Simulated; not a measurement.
HF: geometry relaxation

The run: geometry relaxation of HF. Method and program: RKS PBE0-D4/def2-TZVP.

Figures and captions count atoms from 1; the log counts them from 0 in places.

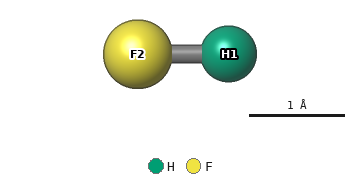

Fig. 1: The input geometry (ball-and-stick view, seen on its broad side; atoms are numbered from 1 in the order of the input). Bond lengths as drawn: F–H 0.96 Å.

### Results in brief

- outcome: converged
- total energy: −2731.8032 eV
- mean-field energy: −2731.8017 eV
- dispersion energy: −0.0015 eV
- SCF solution under orbital rotations: stable
- largest force (length of the vector) at the end: under 0.001 eV/Å
- dipole moment: 1.93 D
- hardware: 4 CPU threads, shared host
- wall time: 0.51 s (CPU time 1.1 s)
- peak memory: 0.92 GiB

### Input
```yaml
crystal:
  periodic: [false, false, false]
  atoms:
    - {symbol: H, position_ang: [1.717848, -0.748247, -0.264522]}
    - {symbol: F, position_ang: [2.384724, -1.326418, 0.102873]}
basis:
  gaussian: {orbitals: def2-TZVP}
hamiltonian: {xc: pbe0, dispersion: d4}
relax: {f_tol: 0.005, max_steps: 200}
```

Launch command:
```bash
dft run in.yaml --threads 4 --pin off --events-out ev --progress --plain --max-ram 46080MiB --backend cpu
```

### Output
```
Functional definition: PBE0
  name "PBE0"
  cite "Adamo & Barone, J. Chem. Phys. 110, 6158 (1999) doi:10.1063/1.478522"
  cite "Perdew, Burke & Ernzerhof, Phys. Rev. Lett. 77, 3865 (1996) doi:10.1103/PhysRevLett.77.3865"
  parent pbe
  parameter a = 0.25
  parameter kappa = 0.804
  parameter beta = 0.06672455060314922
  exchange = (1 - a)*pbe_x(kappa = kappa, mu = beta*pi^2/3) + a*exact_x
  correlation = pbe_c(beta = beta)
200 factors; their error is unknown
mean field evaluation 1: about -2730.3774 eV, gradient 3.1e1 eV
mean field evaluation 2: about -2728.9704 eV, gradient 4.6e1 eV
mean field evaluation 4: about -2731.7530 eV, gradient 1.4e-1 eV
mean field evaluation 8: about -2731.7656 eV, gradient 1.3e-3 eV
mean field -2731.76563342 eV, -100.3905353710 hartree, gradient 7.3e-6 eV, S^2 0.000000; 0 other end points of the search recorded, 0 dependent functions left out
the calculation of the forces begins
reference -2731.76564236 eV, -100.3905356993 hartree; 5, 5 occupied and 32, 32 virtual orbitals, 200 factors
relax step   1: F+E_penalty+E_count = -2731.76715848 eV  Δ(F+E_penalty+E_count) = +0.000e0 eV  max|allowed force component| = 1.339e0 eV/Å  Δτ_max = 0.0000 Å  (21 SCF iters, accepted)
these checks for a lower state are left out or cut short: starts, cluster_reference, orbital_swaps, neighbouring_geometries, increment
200 factors; their error is unknown
mean field evaluation 16: about -2731.7997 eV, gradient 1.9e-1 eV
mean field -2731.79976224 eV, -100.3917895820 hartree, gradient 2.5e-5 eV, S^2 0.000000; 0 other end points of the search recorded, 0 dependent functions left out
the calculation of the forces begins
reference -2731.79977080 eV, -100.3917898964 hartree; 5, 5 occupied and 32, 32 virtual orbitals, 200 factors
relax step   2: F+E_penalty+E_count = -2731.80127818 eV  Δ(F+E_penalty+E_count) = -3.412e-2 eV  max|allowed force component| = 3.316e-1 eV/Å  Δτ_max = 0.0140 Å  (24 SCF iters, accepted)
these checks for a lower state are left out or cut short: starts, cluster_reference, orbital_swaps, neighbouring_geometries, increment
200 factors; their error is unknown
mean field -2731.80168139 eV, -100.3918601094 hartree, gradient 2.5e-5 eV, S^2 0.000000; 0 other end points of the search recorded, 0 dependent functions left out
the calculation of the forces begins
reference -2731.80168982 eV, -100.3918604191 hartree; 5, 5 occupied and 32, 32 virtual orbitals, 200 factors
relax step   3: F+E_penalty+E_count = -2731.80319443 eV  Δ(F+E_penalty+E_count) = -1.916e-3 eV  max|allowed force component| = 3.342e-2 eV/Å  Δτ_max = 0.0044 Å  (25 SCF iters, accepted)
these checks for a lower state are left out or cut short: starts, cluster_reference, orbital_swaps, neighbouring_geometries, increment
200 factors; their error is unknown
mean field evaluation 32: about -2731.8017 eV, gradient 1.9e-1 eV
mean field -2731.80169080 eV, -100.3918604552 hartree, gradient 2.5e-5 eV, S^2 0.000000; 0 other end points of the search recorded, 0 dependent functions left out
the calculation of the forces begins
reference -2731.80169924 eV, -100.3918607656 hartree; 5, 5 occupied and 32, 32 virtual orbitals, 200 factors
relax step   4: F+E_penalty+E_count = -2731.80320427 eV  Δ(F+E_penalty+E_count) = -9.845e-6 eV  max|allowed force component| = 2.301e-2 eV/Å  Δτ_max = 0.0007 Å  (25 SCF iters, accepted)
these checks for a lower state are left out or cut short: starts, cluster_reference, orbital_swaps, neighbouring_geometries, increment
200 factors; their error is unknown
mean field -2731.80169997 eV, -100.3918607921 hartree, gradient 2.5e-5 eV, S^2 0.000000; 0 other end points of the search recorded, 0 dependent functions left out
the calculation of the forces begins
reference -2731.80170840 eV, -100.3918611022 hartree; 5, 5 occupied and 32, 32 virtual orbitals, 200 factors
relax step   5: F+E_penalty+E_count = -2731.80321326 eV  Δ(F+E_penalty+E_count) = -8.989e-6 eV  max|allowed force component| = 2.725e-5 eV/Å  Δτ_max = 0.0003 Å  (24 SCF iters, accepted)
200 factors; their error is unknown
mean field evaluation 64: about -2731.8017 eV, gradient 6.9e-6 eV
```

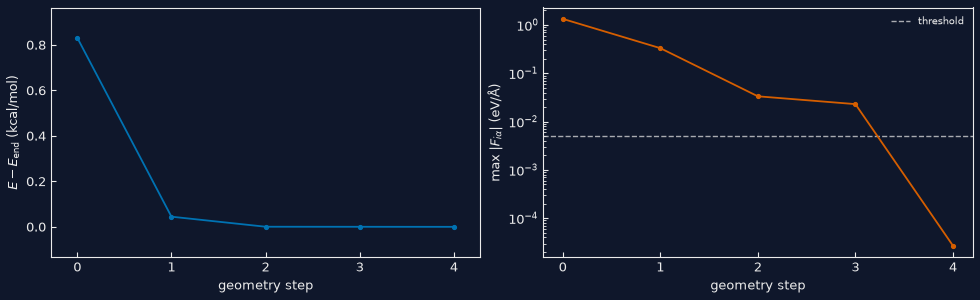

Fig. 2: Progress of the relaxation, step by step (the first geometry is step 0 here and step 1 in the log).

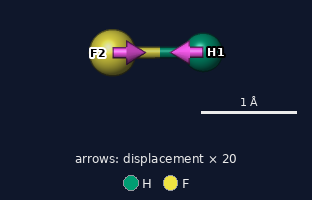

Fig. 3: The starting structure with the displacements as pink arrows, magnified 20 times (ball-and-stick view, seen at a tilt). The two geometries are laid on each other by the best rigid fit. The energy falls by 0.83 kcal/mol in 4 geometry steps. The largest force component goes from 1.3 to under 0.0001 eV/Å. The largest moves after the best rigid fit, 0.018 Å, are those of H1 and F2. By element the largest moves are H 0.018 Å, F 0.018 Å. Distances before and after: H1–F2 0.956 → 0.920 Å. (Atoms are counted from 1 in the order of the input.)

```
mean field -2731.80169997 eV, -100.3918607921 hartree, gradient 2.5e-5 eV, S^2 0.000000; 1 other end points of the search recorded, 0 dependent functions left out
the calculation of the forces begins
reference -2731.80170840 eV, -100.3918611022 hartree; 5, 5 occupied and 32, 32 virtual orbitals, 200 factors
Total energy: -2731.80322170 eV, -100.3919167147 hartree
Atom 0 at     1.730394    -0.759124    -0.257610 Å, force     0.000027    -0.000024     0.000015 eV/Å
Atom 1 at     2.372178    -1.315541     0.095961 Å, force    -0.000027     0.000024    -0.000015 eV/Å
Dipole moment:    -0.279595     0.242405    -0.154035 e Å
```

### Trajectory as extended XYZ (Å, eV, eV/Å), 5 frames, from step=1 to step=5
```
2
Properties=species:S:1:pos:R:3:forces:R:3 step=1 energy=-2731.76716
H     1.7178   -0.7482   -0.2645    1.3394  -1.1612   0.7379
F     2.3847   -1.3264    0.1029   -1.3394   1.1612  -0.7379
2
Properties=species:S:1:pos:R:3:forces:R:3 step=2 energy=-2731.80128
H     1.7276   -0.7567   -0.2592    0.3316  -0.2875   0.1827
F     2.3750   -1.3180    0.0975   -0.3316   0.2875  -0.1827
2
Properties=species:S:1:pos:R:3:forces:R:3 step=3 energy=-2731.80319
H     1.7307   -0.7594   -0.2575   -0.0334   0.0290  -0.0184
F     2.3719   -1.3153    0.0958    0.0334  -0.0290   0.0184
2
Properties=species:S:1:pos:R:3:forces:R:3 step=4 energy=-2731.80320
H     1.7302   -0.7590   -0.2577    0.0230  -0.0200   0.0127
F     2.3724   -1.3157    0.0961   -0.0230   0.0200  -0.0127
2
Properties=species:S:1:pos:R:3:forces:R:3 step=5 energy=-2731.80321
H     1.7304   -0.7591   -0.2576    0.0000   0.0000   0.0000
F     2.3722   -1.3155    0.0960    0.0000   0.0000   0.0000
```

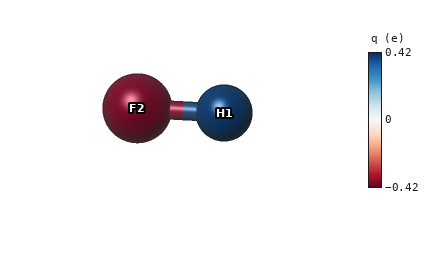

Fig. 4: Mulliken charges, as the colour of each atom (ball-and-stick view, seen at a tilt; atoms are numbered from 1 in the order of the input; Mulliken charges depend strongly on the basis). By element: H +0.40 and F −0.40 e.

Hardware: 4 threads of AMD EPYC 7R13. The machine was shared with other jobs. The program was a development build.
